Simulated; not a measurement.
## The hydrogen on a lattice site H_O in VO2F (Cc) at charge −1

One charge state (−1) of a hydrogen on a lattice site in VO2F (Cc), run in a cell of 64 host atoms with 1 O taken out and 1 H put in.

Calculated with an electronic-structure code; plane-wave PAW DFT, PBEsol; relaxation and single points of a defect supercell at fixed charge in a uniform background.

## (1) The starting structure

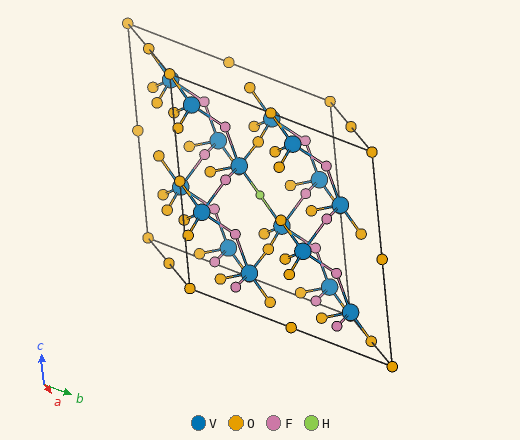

The cell as given, slightly off an axis (vanadium blue, oxygen orange, fluorine pink, hydrogen green). Bonds to atoms that aren't drawn are left out. Some periodic images of atoms are drawn too.

The cell holds 64 atoms: 16 V, 31 O, 16 F and 1 H. Its edges and angles: a = 10.492 Å, b = 10.492 Å, c = 10.358 Å, α = 119.4°, β = 119.4°, γ = 58.5°. It derives from VO2F (space group Cc). Nearest the centre at fractional (0.516, 0.495, 0.529): H30 at 0.00 Å, V42 at 1.69 Å, V17 at 1.85 Å, F32 at 2.58 Å, O45 at 2.59 Å, O36 at 2.60 Å, O44 at 2.60 Å, O19 at 2.63 Å. The cell carries charge −1.

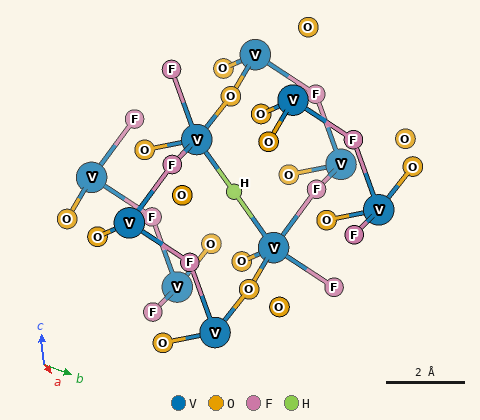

The atoms within 5 Å of the centre. Bonds to atoms that aren't drawn are left out.

Coordinates:

```xyz
64
Lattice="9.1549 -5.1250 -0.0049 9.1549 5.1250 -0.0049 -5.8211 0.0000 8.5678" Properties=species:S:1:pos:R:3 pbc="T T T"
V     2.2699   -1.3602    3.4081
V     3.7252    1.3602    1.2661
O     0.9214   -0.9994    2.6102
O     3.0489    2.6672    2.3915
O     2.3767    0.9994    0.4682
O     4.5042   -2.6672    0.2495
F     3.2866    0.1488    2.8749
F     4.7419   -0.1488    0.7330
V    -0.6406   -1.3602    7.6919
V     0.8147    1.3602    5.5500
O    -1.9892   -0.9994    6.8941
O     0.1384    2.6672    6.6754
O    -0.5339    0.9994    4.7521
O     1.5936   -2.6672    4.5334
F     0.3760    0.1488    7.1588
F     1.8313   -0.1488    5.0168
V     6.8474    1.2024    3.4056
V     8.3027    3.9227    1.2637
O     5.4988    1.5631    2.6077
O     7.6264    5.2298    2.3890
O     6.9541    3.5619    0.4658
O     9.0817   -0.1047    0.2471
F     7.8640    2.7113    2.8724
F     9.3193    2.4137    0.7305
V     3.9368    1.2024    7.6895
V     5.3921    3.9227    5.5475
O     2.5883    1.5631    6.8916
O     4.7158    5.2298    6.6729
O     4.0436    3.5619    4.7497
H     6.1711   -0.1047    4.5310
F     4.9535    2.7113    7.1563
F     6.4087    2.4137    5.0144
V     6.8474   -3.9227    3.4056
V     8.3027   -1.2024    1.2637
O     5.4988   -3.5619    2.6077
O     7.6264    0.1047    2.3890
O     6.9541   -1.5631    0.4658
O     9.0817   -5.2298    0.2471
F     7.8640   -2.4137    2.8724
F     9.3193   -2.7113    0.7305
V     3.9368   -3.9227    7.6895
V     5.3921   -1.2024    5.5475
O     2.5883   -3.5619    6.8916
O     4.7158    0.1047    6.6729
O     4.0436   -1.5631    4.7497
O     6.1711   -5.2298    4.5310
F     4.9535   -2.4137    7.1563
F     6.4087   -2.7113    5.0144
V    11.4249   -1.3602    3.4031
V    12.8801    1.3602    1.2612
O    10.0763   -0.9994    2.6053
O    12.2038    2.6672    2.3865
O    11.5316    0.9994    0.4633
O    13.6591   -2.6672    0.2446
F    12.4415    0.1488    2.8700
F    13.8968   -0.1488    0.7280
V     8.5143   -1.3602    7.6870
V     9.9696    1.3602    5.5451
O     7.1657   -0.9994    6.8892
O     9.2933    2.6672    6.6704
O     8.6210    0.9994    4.7472
O    10.7485   -2.6672    4.5285
F     9.5309    0.1488    7.1539
F    10.9862   -0.1488    5.0119
```

Known beforehand: the electronic dielectric constant, principal values (4.32, 4.78, 6.43), and the static one, principal values (7.47, 17.42, 45.45), from a response run on this crystal (DFPT, PBEsol) at that run's own cell.

The cell's shortest repeat is 10.3 Å.

Spin is on, and the cell's moment is fixed at 2 μB.

## (2) Relaxation, PBEsol

Each atom starts 0.05 Å or so off its site in a random direction. Forces are taken at one point at (¼, ¼, ¼). The cell holds 1 electron more than the neutral one, with a uniform background that keeps it neutral on the whole. The moment is locked at 2 μB to get this spin state; other moments, where tried, are runs of their own.

Contents of qm1_M2.relax/input.yaml:

```yaml
crystal:
  lattice:
    - [4.57745195, -2.56252215, -0.00245987]
    - [4.57745195, 2.56252215, -0.00245987]
    - [-2.91056248, 0.0, 4.28389078]
  atoms:
    - { symbol: V, position: [0.76645262, 0.23566067, 0.79612723] }
    - { symbol: V, position: [0.23566067, 0.76645262, 0.29612723] }
    - { symbol: O, position: [0.48946902, 0.09945565, 0.60963918] }
    - { symbol: O, position: [-0.00972876, 1.03113529, 0.55883258] }
    - { symbol: O, position: [0.09945565, 0.48946902, 0.10963918] }
    - { symbol: O, position: [1.03113529, -0.00972876, 0.05883258] }
    - { symbol: F, position: [0.54353177, 0.60159274, 0.67175302] }
    - { symbol: F, position: [0.60159274, 0.54353177, 0.17175302] }
  supercell: [2, 2, 2]
  defects: [{ substitution: { at: 29, symbol: H } }]
total_charge: -1
basis:
  ecutwfc: 420
  xc_grid: 2
hamiltonian:
  xc: pbesol
kpoints:
  mp_grid: { grid: [1, 1, 1], shift: [0.25, 0.25, 0.25] }
magnetization:
  spin_polarized: true
  initial_magnetization: 2
  spin_locking: { lock_magnetization: hard }
scf:
  occupations: { method: fixed }
  max_iter: 60
output:
  forces: true
  charged_corrections:
    epsilon: [[5.36, 0.0, -1.05], [0.0, 4.78, 0.0], [-1.05, 0.0, 5.39]]
    static_epsilon: [[25.77, 0.0, -18.98], [0.0, 17.42, 0.0], [-18.98, 0.0, 27.15]]
relax:
  f_tol: 0.02
  max_steps: 80
  random_displacement: { amplitude: 0.05, seed: 6923 }
checkpoint:
  write: "../qm1_M2.relax.run"
  compress: false
  write_wavefunctions: true
  write_every: 100000
```

The run is started by

```console
$ dft run input.yaml --threads 4 --pin off --max-ram 7536MiB --backend cpu --events-out ev --progress --plain --runs-dir out
```

Numbers of over 12 decimals in the logs are rounded to 6 here.

Output:

```text
[... repeated set-up lines and file paths are left out, and long positions are rounded to six places ...]
Engine: dft, aarch64-unknown-linux-gnu
Pseudopotentials: kind: paw
Pseudopotential: V, paw, valence charge 13, recommended cutoff 420 eV (normal), V.paw
Pseudopotential: O, paw, valence charge 6, recommended cutoff 420 eV (normal), O.paw
Pseudopotential: F, paw, valence charge 7, recommended cutoff 420 eV (normal), F.paw
Pseudopotential: H, paw, valence charge 1, recommended cutoff 420 eV (normal), H.paw
Functional definition: PBEsol
  exchange = pbesol_x
  correlation = pbesol_c
Crystal: 64 atoms, lattice volume = 803.695 Å³
Basis set: ecut = 420 eV, 15709 PW (Γ), exchange–correlation on 144×144×144 points (8 copies of the dense FFT grid, shifted against one another)
Bands: 319, of which v1, the nominal top of the filled ones, is band 254 counted from 1 (253 counted from 0)
Symmetry: 1 space group operations
k-points: 1
Non-local potential: V, projectors of the file, l = 0: 3, l = 1: 2, l = 2: 3, l = 3: 1
Non-local potential: O, projectors of the file, l = 0: 2, l = 1: 2, l = 2: 1
Non-local potential: F, projectors of the file, l = 0: 2, l = 1: 2, l = 2: 1
Non-local potential: H, projectors of the file, l = 0: 2, l = 1: 1
PAW form: soft (Blöchl's): semilocal exchange-correlation on the pseudo side does not see the compensation charge
PAW frozen core: V, regenerated for the run's functional, and the local potential with it (the file was generated under x = pbe(κ = 0.804, μ = 0.219515), c = pbe(β = 0.066725))
PAW frozen core: O, regenerated for the run's functional, and the local potential with it (the file was generated under x = pbe(κ = 0.804, μ = 0.219515), c = pbe(β = 0.066725))
PAW frozen core: F, regenerated for the run's functional, and the local potential with it (the file was generated under x = pbe(κ = 0.804, μ = 0.219515), c = pbe(β = 0.066725))
PAW one-centre angular grid: V, 590 points (default); XC on 64 Gauss nodes
PAW one-centre angular grid: O, 110 points (default); XC on 64 Gauss nodes
PAW one-centre angular grid: F, 110 points (default); XC on 64 Gauss nodes
PAW one-centre angular grid: H, 110 points (default); XC on 64 Gauss nodes
Initial density: superposition of atomic densities (chi_scale 0.1, normalization cell, long waves kept (reshape's long-wave potential 0.13 eV rms))
Starting moments: Σ|m| = 2 μB on 64 of 64 sites
Initial wavefunctions: pseudopotential atomic-orbital guess
Functional: x = pbesol(κ = 0.804, μ = 0.123457), c = pbesol(β = 0.046)
SCF iter   1: F=—  HF=-76537.881802 eV  |F-HF|=—  |Δ(HF+E_count)|=         —  Δρ=2.23e-1 (↑2.22e-1 ↓2.23e-1)  dr2=2.06e3  dr2_m=7.00e-2  M=2.000 μB ∫|m|=2.019 μB  β_m=0.30  ethr=3.10e-3  ⟨swp⟩=5.0  Hψ=1786  notcnv=0  defer=110
preconditioner: auto → Resta (q_TF=auto, 2.527 Å⁻¹)  ε∞=7.7  [insulator: Δε(μ)=0.044 eV  Ē_g=9.879 eV  n_scr=206 (ndim 8)  ℏωp=25.5 eV  f_vac=0.094  ε∞_Penn≈7.7]
spin=Collinear: Resta preconditioning applied to the charge; magnetization (m = ρ↑ − ρ↓) channel mixes plain (no charge-response kernel on spin).
SCF iter   2: F=—  HF=-76453.806603 eV  |F-HF|=—  |Δ(HF+E_count)|=    8.41e1  Δρ=1.03e-1 (↑9.85e-2 ↓1.03e-1)  dr2=2.54e2  dr2_m=3.67e-1  M=2.000 μB ∫|m|=2.106 μB  β_m=0.27  ethr=3.10e-3  ⟨swp⟩=4.0  Hψ=1902  notcnv=0  defer=116
SCF iter   3: F=—  HF=-76410.017195 eV  |F-HF|=—  |Δ(HF+E_count)|=    4.38e1  Δρ=5.30e-2 (↑5.03e-2 ↓5.30e-2)  dr2=6.23e1  dr2_m=1.93e-1  M=2.000 μB ∫|m|=2.084 μB  β_m=0.42  ethr=3.10e-3  ⟨swp⟩=3.0  Hψ=1180  notcnv=0  defer=124
SCF iter   4: F=—  HF=-76399.592002 eV  |F-HF|=—  |Δ(HF+E_count)|=    1.04e1  Δρ=3.50e-2 (↑3.50e-2 ↓2.05e-2)  dr2=2.52e1  dr2_m=1.12e0  M=2.000 μB ∫|m|=2.350 μB  β_m=0.40  ethr=3.10e-3  ⟨swp⟩=3.0  Hψ=1207  notcnv=0  defer=122
SCF iter   5: F=—  HF=-76398.015485 eV  |F-HF|=—  |Δ(HF+E_count)|=    1.58e0  Δρ=1.62e-2 (↑1.62e-2 ↓1.46e-2)  dr2=8.25e0  dr2_m=1.43e-1  M=2.000 μB ∫|m|=2.278 μB  β_m=0.39  ethr=3.10e-3  ⟨swp⟩=2.5  Hψ=1350  notcnv=0  defer=123
SCF iter   6: F=—  HF=-76397.675184 eV  |F-HF|=—  |Δ(HF+E_count)|=   3.40e-1  Δρ=1.49e-2 (↑1.49e-2 ↓9.21e-3)  dr2=6.02e0  dr2_m=2.09e-1  M=2.000 μB ∫|m|=2.451 μB  β_m=0.35  ethr=1.62e-3  ⟨swp⟩=2.5  Hψ=1298  notcnv=0  defer=123
SCF iter   7: F=—  HF=-76397.342933 eV  |F-HF|=—  |Δ(HF+E_count)|=   3.32e-1  Δρ=1.05e-2 (↑1.05e-2 ↓6.98e-3)  dr2=2.78e0  dr2_m=9.88e-2  M=2.000 μB ∫|m|=2.618 μB  β_m=0.34  ethr=1.18e-3  ⟨swp⟩=2.0  Hψ=712  notcnv=0  defer=124
SCF iter   8: F=—  HF=-76397.221098 eV  |F-HF|=—  |Δ(HF+E_count)|=   1.22e-1  Δρ=9.19e-3 (↑9.19e-3 ↓4.51e-3)  dr2=1.97e0  dr2_m=1.01e-1  M=2.000 μB ∫|m|=2.647 μB  β_m=0.31  ethr=5.47e-4  ⟨swp⟩=3.0  Hψ=872  notcnv=0  defer=125
SCF iter   9: F=—  HF=-76397.100324 eV  |F-HF|=—  |Δ(HF+E_count)|=   1.21e-1  Δρ=6.95e-3 (↑6.95e-3 ↓2.88e-3)  dr2=1.02e0  dr2_m=7.18e-2  M=2.000 μB ∫|m|=2.713 μB  β_m=0.40  ethr=3.87e-4  ⟨swp⟩=2.5  Hψ=604  notcnv=0  defer=126
SCF iter  10: F=—  HF=-76397.113418 eV  |F-HF|=—  |Δ(HF+E_count)|=   1.31e-2  Δρ=7.29e-3 (↑7.29e-3 ↓2.04e-3)  dr2=8.84e-1  dr2_m=9.34e-2  M=2.000 μB ∫|m|=2.792 μB  β_m=0.36  ethr=2.02e-4  ⟨swp⟩=2.5  Hψ=742  notcnv=0  defer=124
SCF iter  11: F=—  HF=-76397.115999 eV  |F-HF|=—  |Δ(HF+E_count)|=   2.58e-3  Δρ=6.88e-3 (↑6.88e-3 ↓1.51e-3)  dr2=8.07e-1  dr2_m=8.07e-2  M=2.000 μB ∫|m|=2.821 μB  β_m=0.40  ethr=1.74e-4  ⟨swp⟩=2.5  Hψ=524  notcnv=0  defer=125
SCF iter  12: F=—  HF=-76397.117729 eV  |F-HF|=—  |Δ(HF+E_count)|=   1.73e-3  Δρ=6.51e-3 (↑6.51e-3 ↓1.13e-3)  dr2=7.39e-1  dr2_m=7.27e-2  M=2.000 μB ∫|m|=2.837 μB  β_m=0.37  ethr=1.59e-4  ⟨swp⟩=2.5  Hψ=526  notcnv=0  defer=126
SCF iter  13: F=—  HF=-76397.159636 eV  |F-HF|=—  |Δ(HF+E_count)|=   4.19e-2  Δρ=6.84e-3 (↑6.84e-3 ↓8.78e-4)  dr2=8.13e-1  dr2_m=7.97e-2  M=2.000 μB ∫|m|=2.839 μB  β_m=0.27  ethr=1.46e-4  ⟨swp⟩=2.5  Hψ=603  notcnv=0  defer=126
SCF iter  14: F=—  HF=-76397.156147 eV  |F-HF|=—  |Δ(HF+E_count)|=   3.49e-3  Δρ=6.53e-3 (↑6.53e-3 ↓4.73e-4)  dr2=7.33e-1  dr2_m=7.47e-2  M=2.000 μB ∫|m|=2.842 μB  β_m=0.61  ethr=1.46e-4  ⟨swp⟩=2.0  Hψ=518  notcnv=0  defer=125
SCF iter  15: F=—  HF=-76397.146492 eV  |F-HF|=—  |Δ(HF+E_count)|=   9.65e-3  Δρ=6.02e-3 (↑6.02e-3 ↓4.86e-4)  dr2=6.39e-1  dr2_m=6.35e-2  M=2.000 μB ∫|m|=2.842 μB  β_m=0.60  ethr=1.44e-4  ⟨swp⟩=1.5  Hψ=517  notcnv=0  defer=123
SCF iter  16: F=—  HF=-76397.142736 eV  |F-HF|=—  |Δ(HF+E_count)|=   3.76e-3  Δρ=5.35e-3 (↑5.35e-3 ↓3.81e-4)  dr2=4.96e-1  dr2_m=5.16e-2  M=2.000 μB ∫|m|=2.871 μB  β_m=0.42  ethr=1.26e-4  ⟨swp⟩=2.0  Hψ=518  notcnv=0  defer=125
[...]
relax step   8: F+E_penalty+E_count = -76399.62684634 eV  Δ(F+E_penalty+E_count) = -1.836e-3 eV  max|allowed force component| = 2.807e-2 eV/Å  Δτ_max = 0.0144 Å  (9 SCF iters, dr2 threshold 7.93e-7 eV, accepted)
relax step   9: F+E_penalty+E_count = -76399.62706402 eV  Δ(F+E_penalty+E_count) = -2.177e-4 eV  max|allowed force component| = 2.675e-2 eV/Å  Δτ_max = 0.0057 Å  (11 SCF iters, accepted)
SCF iter   1: F=—  HF=-76399.627596 eV  |F-HF|=—  |Δ(HF+E_count)|=         —  Δρ=1.83e-4 (↑1.83e-4 ↓1.71e-4)  dr2=5.74e-4  dr2_m=3.25e-6  M=2.000 μB ∫|m|=2.953 μB  β_m=0.30  ethr=1.83e-6  ⟨swp⟩=4.5  Hψ=1219  notcnv=0  defer=126
SCF iter   2: F=—  HF=-76399.627482 eV  |F-HF|=—  |Δ(HF+E_count)|=   1.14e-4  Δρ=1.23e-4 (↑1.23e-4 ↓1.15e-4)  dr2=2.45e-4  dr2_m=1.64e-6  M=2.000 μB ∫|m|=2.953 μB  β_m=0.47  ethr=1.13e-7  ⟨swp⟩=1.0  Hψ=680  notcnv=0  defer=122
SCF iter   3: F=—  HF=-76399.627423 eV  |F-HF|=—  |Δ(HF+E_count)|=   5.87e-5  Δρ=8.34e-5 (↑8.34e-5 ↓7.18e-5)  dr2=2.09e-4  dr2_m=1.18e-6  M=2.000 μB ∫|m|=2.952 μB  β_m=0.45  ethr=4.82e-8  ⟨swp⟩=2.0  Hψ=893  notcnv=0  defer=122
SCF iter   4: F=—  HF=-76399.627396 eV  |F-HF|=—  |Δ(HF+E_count)|=   2.75e-5  Δρ=2.49e-5 (↑2.49e-5 ↓1.98e-5)  dr2=1.49e-5  dr2_m=2.24e-7  M=2.000 μB ∫|m|=2.953 μB  β_m=0.45  ethr=4.11e-8  ⟨swp⟩=2.0  Hψ=796  notcnv=0  defer=122
SCF iter   5: F=—  HF=-76399.627288 eV  |F-HF|=—  |Δ(HF+E_count)|=   1.08e-4  Δρ=1.84e-5 (↑1.84e-5 ↓1.39e-5)  dr2=8.14e-6  dr2_m=1.22e-7  M=2.000 μB ∫|m|=2.953 μB  β_m=0.46  ethr=2.93e-9  ⟨swp⟩=2.0  Hψ=801  notcnv=0  defer=122
SCF iter   6: F=—  HF=-76399.627288 eV  |F-HF|=—  |Δ(HF+E_count)|=   3.47e-7  Δρ=9.40e-6 (↑9.40e-6 ↓8.36e-6)  dr2=2.47e-6  dr2_m=1.99e-8  M=2.000 μB ∫|m|=2.953 μB  β_m=0.45  ethr=1.60e-9  ⟨swp⟩=2.0  Hψ=800  notcnv=0  defer=122
SCF iter   7: F=—  HF=-76399.627288 eV  |F-HF|=—  |Δ(HF+E_count)|=   1.45e-7  Δρ=3.40e-6 (↑3.40e-6 ↓3.19e-6)  dr2=4.42e-7  dr2_m=2.20e-9  M=2.000 μB ∫|m|=2.953 μB  β_m=0.47  ethr=4.86e-10  ⟨swp⟩=2.0  Hψ=704  notcnv=0  defer=122
SCF iter   8: F=—  HF=-76399.627288 eV  |F-HF|=—  |Δ(HF+E_count)|=   4.10e-8  Δρ=2.51e-6 (↑2.51e-6 ↓2.20e-6)  dr2=2.16e-7  dr2_m=1.27e-9  M=2.000 μB ∫|m|=2.953 μB  β_m=0.47  ethr=8.70e-11  ⟨swp⟩=2.0  Hψ=802  notcnv=0  defer=122
SCF iter   9: F=-76399.627288 eV  HF=-76399.627288 eV  |F-HF|=3.28e-8  |Δ(HF+E_count)|=   4.25e-8  Δρ=1.12e-6 (↑1.12e-6 ↓1.12e-6)  dr2=3.62e-8  dr2_m=1.80e-10  M=2.000 μB ∫|m|=2.953 μB  ethr=1.97e-11  ⟨swp⟩=2.0  Hψ=1653  notcnv=0
SCF 10 converged in 9 iterations: F = -76399.627288 eV  dr2 = 3.62e-8
relax step  10: F+E_penalty+E_count = -76399.62728794 eV  Δ(F+E_penalty+E_count) = -2.239e-4 eV  max|allowed force component| = 1.284e-2 eV/Å  Δτ_max = 0.0036 Å  (9 SCF iters, accepted)
NSCF: frozen V_eff on 1 k-points
the band table was solved once a step of the walk had ended and its energy, with any forces and stress, was formed, with the checks that follow a solve (2415 applications of the Hamiltonian). They found nothing against the state; [...]
SCF converged after 9 iterations
Stability checked in part: among states of this total moment the steps that led to this state did not find it unstable. No probe was made; neither looks for a lower state of another moment (fixed_total_moment; see scf.lower_state_search)
Magnetization: 2.0000 μB (255.0000 up, 253.0000 down)
Absolute magnetization: 2.9517 μB (∫|ρ↑−ρ↓|, with the PAW one-centre terms)
Spin contamination: 0.0147 ħ² per cell (⟨S²⟩ above its minimum at these occupations)
Per-site moments (μB) at R_I (Å): [(0.091422, 0.665058), (0.094409, 0.664733), (-0.010677, 0.665058), [... 61 left out ...]
Free energy (F): -76399.627288 eV
Harris-Foulkes:  -76399.627288 eV  (|F-HF|=3.28e-8)
Internal energy: -76399.627288 eV  (E = F + TS)
E sigma→0 (E₀):  -76399.627288 eV
Fermi energy:    5.132089 (↑ 5.132089, ↓ 3.549185) eV
--- Per-component energies (eV) ---
  E_band       = -6356.912225
  E_kinetic    = 14067.368772
  E_local      = -50487.328863  (includes V_loc(G=0)·N_el)
  E_nonlocal   = 1885.419566
  E_hartree    = 20267.737441
  E_xc         = -5572.522830
  E_vxc        = -7135.817704  (∫ρ·V_xc dr)
  E_paw        = -25143.641378  (= ΣΔE_a)
  E_vpaw       = -5222.140201  (= ΣTr[D̂ρ^β])
  E_aug_tail   = 0.111755  (compensation charges beyond the density's cutoff)
  E_ewald      = -31420.939624
  E_core_change = 4.167873  (= ΣΔE_core)
  E_smearing   = -0.000000  (= −TS)
  E_closure    = 0.000000  (closes the sum)
  E_deformation_potential = -13.038304  (in the stress; not in F)
  Σ components = -76399.627288   (vs F -76399.627288, Δ=0.00e0)
--- Forces (eV/Å), atoms counted from 1 ---
  atom   1  V     -0.00067323    -0.00335760    -0.00059497
  atom   2  V      0.00024631     0.00158148    -0.00670727
  [... 14 atoms left out ...]
  atom  17  V      0.00538771    -0.00416921    -0.00390816
  [... 1 atom left out ...]
  atom  19  O     -0.00448109    -0.00031759    -0.00062486
  [... 10 atoms left out ...]
  atom  30  H     -0.00239863     0.00096026     0.00018015
  [... 1 atom left out ...]
  atom  32  F     -0.00034770     0.00357276     0.00264690
  [... 3 atoms left out ...]
  atom  36  O     -0.00234461    -0.00103461     0.00114832
  [... 5 atoms left out ...]
  atom  42  V      0.00281473    -0.00238013     0.00318730
  [... 1 atom left out ...]
  atom  44  O     -0.00461426    -0.00164907     0.00272073
  atom  45  O     -0.00243452     0.00189076    -0.00259478
  [... 2 atoms left out ...]
  atom  48  F      0.00162101    -0.00109592    -0.00106088
  [... 12 atoms left out ...]
  atom  61  O      0.00285099     0.00139272     0.00206909
  [... 3 atoms left out ...]
  max |Σ_I F_I| component: 2.98e-4 eV/Å
--- Charged-cell corrections in eV (Makov–Payne, q = -1.000 e, ε = [[25.770, 0.000, -18.980], [0.000, 17.420, 0.000], [-18.980, 0.000, 27.150]]) ---
  F (periodic)     = -76399.627288  (uncorrected; the corrections below are reported, never added to it)
  E_corr1          = +0.114289  (monopole, q²α_M/2ε̄L, of the cell on which ε is isotropic)
  F Makov-Payne    = -76399.512999  (F + E_corr1; no measured alignment; for a localised charge, not one spread in a band: unchecked)
  no potential alignment in this run, which stands beside a crystal: run the host's input off dft write-host-input, and read the two finished runs by dft place-levels (neither reads a slab, a wire or a sheet, whose cell leaves a vacuum)
--- Band table (eV) ---
  k-point 0 ↑: bands = ["-60.4399", "-60.4362", "-60.4283", "-60.4229", [... 311 left out ...] "9.1260", "9.3445", "9.5111", "9.6532"]
  k-point 0 ↓: bands = ["-60.3395", "-60.3303", "-60.3115", "-60.3012", [... 311 left out ...] "9.1887", "9.4090", "9.5791", "9.7247"]
--- Relaxed structure (10 steps of the walk, 10 accepted, 0 SCFs on fresh bases) ---
  F+E_penalty+E_count = -76399.62728794 eV   max|allowed force component| = 1.284e-2 eV/Å
  atoms:
    - { symbol: V, position: [0.383660, 0.112817, 0.404324] }
    - { symbol: V, position: [0.113941, 0.382644, 0.154220] }
    [... 14 atoms left out ...]
    - { symbol: V, position: [0.389114, 0.620669, 0.406939] }
    [... 1 atom left out ...]
    - { symbol: O, position: [0.259903, 0.542729, 0.322873] }
    [... 10 atoms left out ...]
    - { symbol: H, position: [0.517046, 0.513572, 0.545982] }
    [... 1 atom left out ...]
    - { symbol: F, position: [0.298679, 0.778591, 0.579530] }
    [... 3 atoms left out ...]
    - { symbol: O, position: [0.508855, 0.503547, 0.294642] }
    [... 5 atoms left out ...]
    - { symbol: V, position: [0.621665, 0.388394, 0.666381] }
    [... 1 atom left out ...]
    - { symbol: O, position: [0.501315, 0.511048, 0.779664] }
    - { symbol: O, position: [0.542308, 0.260428, 0.544539] }
    [... 2 atoms left out ...]
    - { symbol: F, position: [0.782523, 0.294356, 0.565950] }
    [... 12 atoms left out ...]
    - { symbol: O, position: [0.552743, 0.741589, 0.558897] }
    [... 3 atoms left out ...]
```

Run time: 6.7 min. Hardware: 4 threads of Arm Neoverse V1, shared host; peak memory 3 GiB.

[end of part 1 of 2]

[Logs are printed without paths, hosts, clocks, repeated set-up lines and the standing remarks that a program may print on its own settings, such as how far it seeks lower states.]

[Hosts, paths, dates, database ids (printed as entryN), source tags and the programs' standing remarks are cut or masked in the printed files.]

[A defect's name tells the site on which it was built; relaxed atoms can leave that site.]

[For some hosts the program warned that the k-mesh of the response run may be too coarse for force constants and the static dielectric constant; such warnings are not shown here.]
